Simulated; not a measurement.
**Single-point calculation, with input and output: CoPd3 (charge +0.25)**

CoPd3 (Pm-3m, 4 atoms in the cell, total charge +0.25), computed with DFT PBE, scalar-relativistic, plane waves, PAW, spin-polarised.

The structure derives from a Materials Project entry. Figures and captions count atoms from 1; the log counts them from 0 in places.

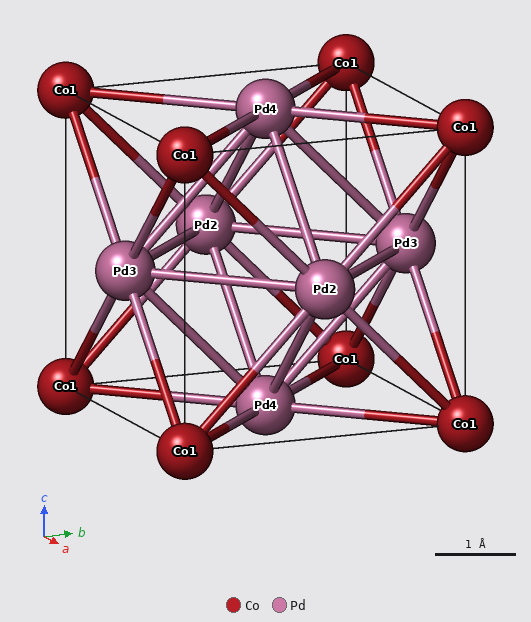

**Figure 1.** The structure (ball-and-stick view of the cell of the calculation, seen slightly off an axis; atoms are numbered from 1 in the order of the input). An atom can appear more than once, as a periodic image. Near neighbours in the periodic cell (some may lie outside the picture): Co has 12 Pd at 2.72 Å; Pd has 4 Co at 2.72 Å and 8 Pd at 2.72 Å.

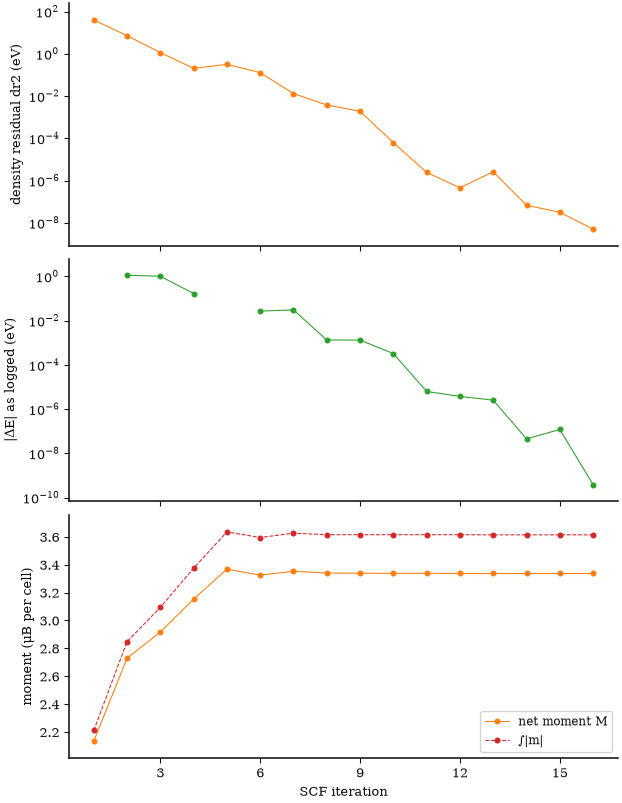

**Figure 2.** Convergence of the self-consistent field: density residual dr2, size of the energy change and magnetic moment against the SCF iteration. The residual comes down, with one marked jump up, by a factor of about 6, at step 13. The net moment goes from 2.1 to 3.3 μB per cell.

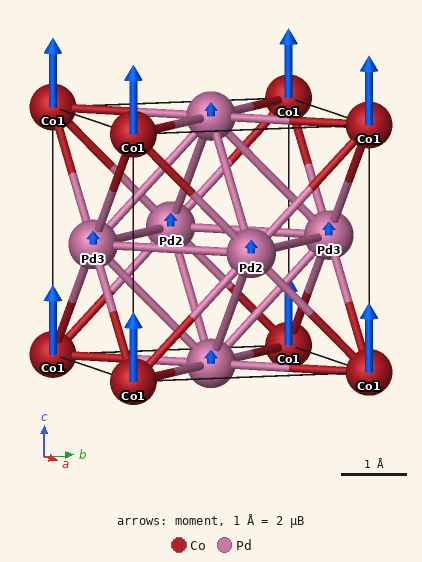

**Figure 3.** Magnetic moments of the sites as blue arrows (ball-and-stick view of the cell of the calculation, seen slightly off an axis; atoms are numbered from 1 in the order of the input); small moments hardly show. The run is collinear, so the axis drawn is arbitrary. Site moments: Co1 (2.17 μB); all 3 Pd atoms (0.43 μB). They are counted near the atoms and needn't add up to the moment of the cell.

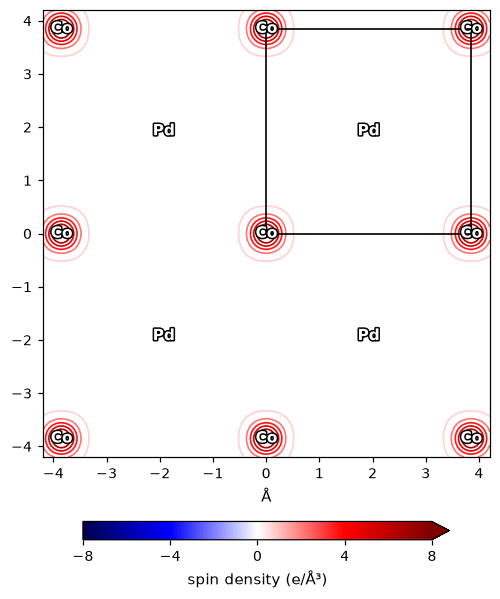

**Figure 4.** Spin density on the (100) plane of the conventional cell. Atoms in the plane: Co and Pd. The cell of the calculation (4 atoms) carries 3.3 μB net. In a PAW calculation such maps are meaningful between the atoms, not at the nuclei.

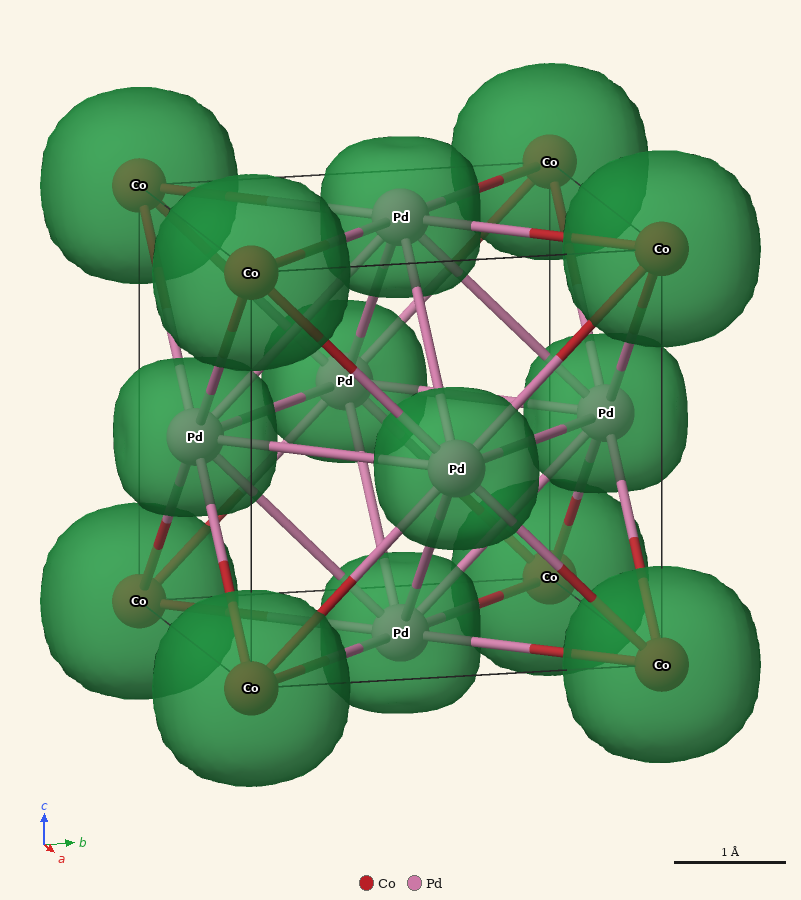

**Figure 5.** Isosurface of the magnetisation density (up minus down) at +0.08 e/Å³ (green), seen slightly off an axis. Sticks mark near contacts. The outline is the cell set on symmetry axes. The cell of the calculation (4 atoms) carries 3.3 μB net.

These pictures come from the run below.

The input:
```yaml
crystal:
  lattice:
    - [3.85037485, 0.0, 0.0]
    - [0.0, 3.85037485, 0.0]
    - [0.0, 0.0, 3.85037485]
  atoms:
    - { symbol: Co, position: [0.0, 0.0, 0.0], spin: 2.11 }
    - { symbol: Pd, position: [0.0, 0.5, 0.5], spin: 0.39 }
    - { symbol: Pd, position: [0.5, 0.0, 0.5], spin: 0.39 }
    - { symbol: Pd, position: [0.5, 0.5, 0.0], spin: 0.39 }
magnetization:
  spin_polarized: true
total_charge: 0.25
basis:
  ecutwfc: 500
  fft_grid_basis: typed
kpoints:
  mp_grid: { grid: [10, 10, 10] }
hamiltonian:
  xc: pbe
  pseudopotentials: { kind: paw }
scf:
  occupations: { method: gaussian, width: 0.05 }
output:
  forces: true
  stress: true
  eigenvalues: true
  bader: true
  write_density: true
  volumetric_format: npy
  populations: true
```

Launch command:
```bash
dft run input.yaml --threads 2 --pin off --max-ram 4096MiB --backend cpu --events-out ev --progress --plain --runs-dir out
```

Log:
```
Engine: dft, aarch64-unknown-linux-gnu
Pseudopotentials: kind: paw
Pseudopotential: Co, paw, valence charge 17, recommended cutoff 420 eV (normal), Co.paw
Pseudopotential: Pd, paw, valence charge 18, recommended cutoff 420 eV (normal), Pd.paw
Functional definition: PBE
  parameter kappa = 0.804
  parameter beta = 0.06672455060314922
  exchange = pbe_x(kappa = kappa, mu = beta*pi^2/3)
  correlation = pbe_c(beta = beta)
Crystal: 4 atoms, lattice volume = 57.083 Å³
Basis set: ecut = 500 eV, 1419 PW (Γ), exchange–correlation on 60×60×60 points (8 copies of the dense FFT grid, shifted against one another)
Bands: 45, of which v1, the nominal top of the filled ones, is band 35 counted from 1 (34 counted from 0)
Symmetry: 48 space group operations
Space group: Pm-3m (ITA 221), of the structure as read, at distance tolerance 3.9e-5 Å
Magnetic group: BNS 221.92 (UNI 1594), of the structure as read, at distance tolerance 3.9e-5 Å
k-points: 56 of 1000
Non-local potential: Co, projectors of the file, l = 0: 3, l = 1: 2, l = 2: 3, l = 3: 1
Non-local potential: Pd, projectors of the file, l = 0: 2, l = 1: 2, l = 2: 2, l = 3: 1
PAW form: soft (Blöchl's): semilocal exchange-correlation on the pseudo side does not see the compensation charge
PAW one-centre angular grid: Co, 590 points (default); XC on 64 Gauss nodes
PAW one-centre angular grid: Pd, 590 points (default); XC on 64 Gauss nodes
Initial density: superposition of atomic densities (chi_scale 0.1, normalization cell)
Starting moments: Σ|m| = 3.28 μB on 4 of 4 sites
Initial wavefunctions: pseudopotential atomic-orbital guess
Functional: x = pbe(κ = 0.804, μ = 0.2195149727645171), c = pbe(β = 0.06672455060314922)
SCF iter   1: F=—  HF=-26051.513200 eV  |F-HF|=—  |Δ(HF+E_count)|=         —  Δρ=1.46e-1 (↑9.96e-2 ↓1.46e-1)  dr2=4.04e1  dr2_m=1.00e0  M=2.134 μB ∫|m|=2.211 μB  β_m=0.30  ethr=3.10e-3  ⟨swp⟩=6.5  Hψ=18544  notcnv=0  defer=8
Mixer restart at iter 1: flushing history
preconditioner: auto → Kerker (q_TF=auto, 2.828 Å⁻¹)  [metal: Δε(μ)=0.003 eV  Ē_g=8.584 eV  σ=0.050 eV  W_gap=0.04  n_scr=26 (ndim 8)  ℏωp=30.6 eV  f_vac=0.000  D(μ)=6.14/eV (n_scr^D=80)]
spin=Collinear: Kerker preconditioning applied to the charge; magnetization (m = ρ↑ − ρ↓) channel mixes plain (no charge-response kernel on spin).
SCF iter   2: F=—  HF=-26050.381584 eV  |F-HF|=—  |Δ(HF+E_count)|=    1.13e0  Δρ=4.96e-2 (↑4.12e-2 ↓4.96e-2)  dr2=7.20e0  dr2_m=1.85e-2  M=2.729 μB ∫|m|=2.848 μB  β_m=0.37  ethr=3.10e-3  ⟨swp⟩=3.0  Hψ=11121  notcnv=0  defer=405
SCF iter   3: F=—  HF=-26049.360917 eV  |F-HF|=—  |Δ(HF+E_count)|=    1.02e0  Δρ=2.23e-2 (↑2.10e-2 ↓2.23e-2)  dr2=1.15e0  dr2_m=5.94e-2  M=2.917 μB ∫|m|=3.094 μB  β_m=0.45  ethr=3.10e-3  ⟨swp⟩=2.3  Hψ=8151  notcnv=0  defer=392
SCF iter   4: F=—  HF=-26049.192404 eV  |F-HF|=—  |Δ(HF+E_count)|=   1.69e-1  Δρ=2.93e-2 (↑1.25e-2 ↓2.93e-2)  dr2=2.05e-1  dr2_m=1.50e-1  M=3.153 μB ∫|m|=3.375 μB  β_m=0.72  ethr=1.63e-3  ⟨swp⟩=2.0  Hψ=6152  notcnv=0  defer=392
SCF iter   5: F=—  HF=-26049.258899 eV  |F-HF|=—  |Δ(HF+E_count)|=         —  Δρ=2.25e-2 (↑4.36e-3 ↓2.25e-2)  dr2=3.17e-1  dr2_m=5.53e-2  M=3.368 μB ∫|m|=3.635 μB  β_m=0.72  ethr=2.89e-4  ⟨swp⟩=2.2  Hψ=10319  notcnv=0  defer=387
Mixer restart at iter 5: flushing history
SCF iter   6: F=—  HF=-26049.286041 eV  |F-HF|=—  |Δ(HF+E_count)|=   2.71e-2  Δρ=1.21e-2 (↑1.17e-2 ↓1.21e-2)  dr2=1.29e-1  dr2_m=1.17e-3  M=3.325 μB ∫|m|=3.595 μB  β_m=0.59  ethr=2.89e-4  ⟨swp⟩=3.0  Hψ=10216  notcnv=0  defer=387
SCF iter   7: F=—  HF=-26049.255467 eV  |F-HF|=—  |Δ(HF+E_count)|=   3.06e-2  Δρ=3.57e-3 (↑1.30e-3 ↓3.57e-3)  dr2=1.31e-2  dr2_m=1.89e-3  M=3.353 μB ∫|m|=3.626 μB  β_m=0.63  ethr=1.82e-4  ⟨swp⟩=2.3  Hψ=10603  notcnv=0  defer=383
SCF iter   8: F=—  HF=-26049.254125 eV  |F-HF|=—  |Δ(HF+E_count)|=   1.34e-3  Δρ=2.98e-3 (↑1.04e-3 ↓2.98e-3)  dr2=3.78e-3  dr2_m=7.24e-4  M=3.340 μB ∫|m|=3.615 μB  β_m=0.81  ethr=1.86e-5  ⟨swp⟩=2.0  Hψ=6692  notcnv=0  defer=383
SCF iter   9: F=—  HF=-26049.255445 eV  |F-HF|=—  |Δ(HF+E_count)|=   1.32e-3  Δρ=1.79e-3 (↑7.61e-4 ↓1.79e-3)  dr2=1.89e-3  dr2_m=1.91e-4  M=3.339 μB ∫|m|=3.615 μB  β_m=0.79  ethr=5.34e-6  ⟨swp⟩=2.0  Hψ=5860  notcnv=0  defer=383
SCF iter  10: F=—  HF=-26049.255770 eV  |F-HF|=—  |Δ(HF+E_count)|=   3.25e-4  Δρ=2.89e-4 (↑2.37e-4 ↓2.89e-4)  dr2=6.27e-5  dr2_m=2.99e-6  M=3.338 μB ∫|m|=3.615 μB  β_m=0.89  ethr=2.67e-6  ⟨swp⟩=2.0  Hψ=9164  notcnv=0  defer=383
SCF iter  11: F=—  HF=-26049.255776 eV  |F-HF|=—  |Δ(HF+E_count)|=   6.29e-6  Δρ=9.35e-5 (↑4.56e-5 ↓9.35e-5)  dr2=2.44e-6  dr2_m=1.16e-6  M=3.338 μB ∫|m|=3.615 μB  β_m=0.94  ethr=8.87e-8  ⟨swp⟩=2.0  Hψ=9063  notcnv=0  defer=383
SCF iter  12: F=—  HF=-26049.255780 eV  |F-HF|=—  |Δ(HF+E_count)|=   3.76e-6  Δρ=5.16e-5 (↑1.56e-5 ↓5.16e-5)  dr2=4.54e-7  dr2_m=3.61e-7  M=3.337 μB ∫|m|=3.615 μB  β_m=0.97  ethr=3.45e-9  ⟨swp⟩=2.0  Hψ=8906  notcnv=0  defer=383
SCF iter  13: F=—  HF=-26049.255782 eV  |F-HF|=—  |Δ(HF+E_count)|=   2.53e-6  Δρ=6.45e-5 (↑8.71e-6 ↓6.45e-5)  dr2=2.59e-6  dr2_m=4.67e-7  M=3.337 μB ∫|m|=3.614 μB  β_m=0.99  ethr=6.41e-10  ⟨swp⟩=2.2  Hψ=8990  notcnv=0  defer=383  recentre
SCF iter  14: F=—  HF=-26049.255782 eV  |F-HF|=—  |Δ(HF+E_count)|=   4.51e-8  Δρ=1.52e-5 (↑3.21e-6 ↓1.52e-5)  dr2=6.77e-8  dr2_m=3.43e-8  M=3.337 μB ∫|m|=3.614 μB  β_m=0.99  ethr=6.41e-10  ⟨swp⟩=2.0  Hψ=7196  notcnv=0  defer=383
SCF iter  15: F=—  HF=-26049.255782 eV  |F-HF|=—  |Δ(HF+E_count)|=   1.20e-7  Δρ=6.19e-6 (↑2.28e-6 ↓6.19e-6)  dr2=3.17e-8  dr2_m=2.29e-9  M=3.337 μB ∫|m|=3.614 μB  β_m=1.00  ethr=9.57e-11  ⟨swp⟩=2.0  Hψ=8937  notcnv=0  defer=383
SCF iter  16: F=-26049.255782 eV  HF=-26049.255782 eV  |F-HF|=4.74e-9  |Δ(HF+E_count)|=  3.86e-10  Δρ=2.54e-6 (↑6.18e-7 ↓2.54e-6)  dr2=4.98e-9  dr2_m=5.00e-10  M=3.337 μB ∫|m|=3.614 μB  ethr=4.48e-11  ⟨swp⟩=8.6  Hψ=20454  notcnv=0
SCF 1 converged in 16 iterations: F = -26049.255782 eV  dr2 = 4.98e-9
  greatest PAW one-centre occupation: 1.002 electrons in one spin orbital (limit 2), on the Co atom at site 0 (counted from 0), in its partial waves of l = 1
SCF converged after 16 iterations
Magnetization: 3.3366 μB (37.0433 up, 33.7067 down)
Absolute magnetization: 3.6142 μB (∫|ρ↑−ρ↓|, with the PAW one-centre terms)
Spin contamination: 0.0838 ħ² per cell (⟨S²⟩ above its minimum at these occupations)
Per-site moments (μB) at R_I (Å): [(2.170112896850646, 1.1230832936998687), (0.4304450752968807, 1.1230832936998687), (0.43044507529688053, 1.1230832936998687), (0.4304450752968809, 1.1230832936998687)]
Free energy (F): -26049.255782 eV
Harris-Foulkes:  -26049.255782 eV  (|F-HF|=4.74e-9)
Internal energy: -26049.247895 eV  (E = F + TS)
E sigma→0 (E₀):  -26049.251839 eV
Entropy (-TS):   -0.007887 eV (-1.972 meV/atom)
Fermi energy:    18.940288 eV
--- Per-component energies (eV) ---
  E_band       = -713.061883
  E_kinetic    = 1983.959086
  E_local      = -8317.900126  (includes V_loc(G=0)·N_el)
  E_nonlocal   = 1105.351141
  E_hartree    = 3412.582857
  E_xc         = -661.153386
  E_vxc        = -834.910779  (∫ρ·V_xc dr)
  E_paw        = -12764.497832  (= ΣΔE_a)
  E_vpaw       = -1474.730877  (= ΣTr[D̂ρ^β])
  E_aug_tail   = 0.000372  (compensation charges beyond the density's cutoff)
  E_ewald      = -10807.590007
  E_smearing   = -0.007887  (= −TS)
  E_closure    = 0.000000  (closes the sum)
  E_deformation_potential = 6.034129  (in the stress; not in F)
  Σ components = -26049.255782   (vs F -26049.255782, Δ=0.00e0)
--- Forces (eV/Å), atoms counted from 1 ---
  atom   1  Co    -0.00000000     0.00000000     0.00000000
  atom   2  Pd     0.00000000     0.00000000     0.00000000
  atom   3  Pd     0.00000000    -0.00000000     0.00000000
  atom   4  Pd     0.00000000     0.00000000     0.00000000
  max |Σ_I F_I| component: 1.22e-28 eV/Å
--- Stress (GPa, compression-positive) ---
        1.454276      -0.000000      -0.000000
        0.000000       1.454276       0.000000
        0.000000       0.000000       1.454276
  P = ⅓ Tr σ = 1.4543 GPa (14.543 kbar)
--- Band table (eV; the first three rows and the last of 112) ---
  k-point 0 ↑: bands = ["-77.5167", "-65.5914", "-65.5291", "-65.5291", "-40.7668", "-40.7668", "-40.7668", "-31.4353", "-31.4353", "-31.4353", "-31.2507", "-31.2507", "-31.2507", "-31.1292", "-31.1292", "-31.1292", "11.4442", "13.1246", "13.7175", "13.7175", "13.7586", "13.7586", "13.7586", "15.8529", "15.8529", "15.8529", "17.1845", "17.1845", "18.0872", "18.0872", "18.0872", "18.2030", "18.2030", "18.6475", "18.9752", "18.9752", "18.9752", "21.8529", "21.8529", "21.8529", "28.5906", "28.9148", "28.9148", "31.2384", "31.2384"]
  k-point 1 ↑: bands = ["-77.5167", "-65.5901", "-65.5305", "-65.5291", "-40.7668", "-40.7667", "-40.7667", "-31.4311", "-31.4311", "-31.4283", "-31.2518", "-31.2518", "-31.2510", "-31.1371", "-31.1323", "-31.1323", "11.5647", "13.1990", "13.7597", "13.7968", "13.8004", "13.8222", "13.8222", "15.7978", "15.8979", "15.8979", "17.1344", "17.2019", "17.9044", "17.9044", "18.0843", "18.1127", "18.1765", "18.5724", "18.7198", "18.7198", "18.9754", "21.2731", "22.2836", "22.2836", "28.6209", "28.9206", "29.5245", "31.1147", "31.2097"]
  k-point 2 ↑: bands = ["-77.5167", "-65.5862", "-65.5343", "-65.5291", "-40.7668", "-40.7667", "-40.7667", "-31.4193", "-31.4193", "-31.4080", "-31.2556", "-31.2556", "-31.2518", "-31.1599", "-31.1408", "-31.1408", "11.9169", "13.4086", "13.8727", "13.9220", "14.0117", "14.0117", "14.0207", "15.6412", "16.0317", "16.0317", "16.9949", "17.2508", "17.3778", "17.3778", "17.8603", "18.0769", "18.0850", "18.2680", "18.2680", "18.3761", "18.9759", "20.0090", "23.2615", "23.2615", "28.4536", "28.9450", "30.6004", "30.7408", "30.7408"]
  k-point 55 ↓: bands = ["-74.9859", "-65.1806", "-65.1806", "-65.1806", "-38.2921", "-38.2921", "-38.2921", "-31.1571", "-31.0326", "-31.0326", "-31.0326", "-30.7686", "-30.7686", "-30.7686", "-30.7599", "-30.7599", "13.3364", "14.0165", "14.0165", "14.0165", "15.9938", "15.9938", "15.9938", "16.6263", "16.6263", "16.6263", "17.0445", "17.0445", "19.0272", "19.0272", "19.0272", "19.4083", "19.4083", "19.4219", "19.4219", "19.4219", "19.4868", "19.4868", "19.4868", "19.9505", "25.4744", "25.9975", "25.9975", "25.9975", "35.8202"]
--- Löwdin populations: 4 sites ---
  site symbol       q [e]    m [muB]
     0     Co     17.1327     2.1481
     1     Pd     17.3275     0.4310
     2     Pd     17.3275     0.4310
     3     Pd     17.3275     0.4310
  spilling = 0.023109 (of n_electrons = 70.750000)
--- Bader charges: 4 sites ---
  site symbol  charge [e]  shift [e]    m [muB]
     0     Co      0.5348     0.0008     2.1643
     1     Pd     -0.0949     0.0003     0.3908
     2     Pd     -0.0949     0.0003     0.3908
     3     Pd     -0.0949     0.0003     0.3908
  estimated error of the sums over rays = 1.0e-4 e
```

Summary:

| quantity | value |
| --- | --- |
| outcome | converged |
| space group (tolerance 0.01 Å) | Pm-3m (221) |
| electrons treated | 70.750 |
| free energy | −26049.2558 eV |
| Fermi energy | 18.940 eV |
| gap on the k-point mesh | none (metallic) |
| net moment of the cell | 3.34 μB |
| integrated absolute moment | 3.61 μB |
| pressure | 1.45 GPa |
| largest force (length of the vector) | under 0.001 eV/Å |
| hardware | 2 threads of Arm Neoverse N1, 98 GiB of memory available, shared host |
| wall time | 58 s (CPU time 1.9 min) |
| peak memory | 0.55 GiB |

Notes:

The cell is charged and computed with a neutralising background, so its energy and pressure depend on the cell and aren't those of a real crystal.
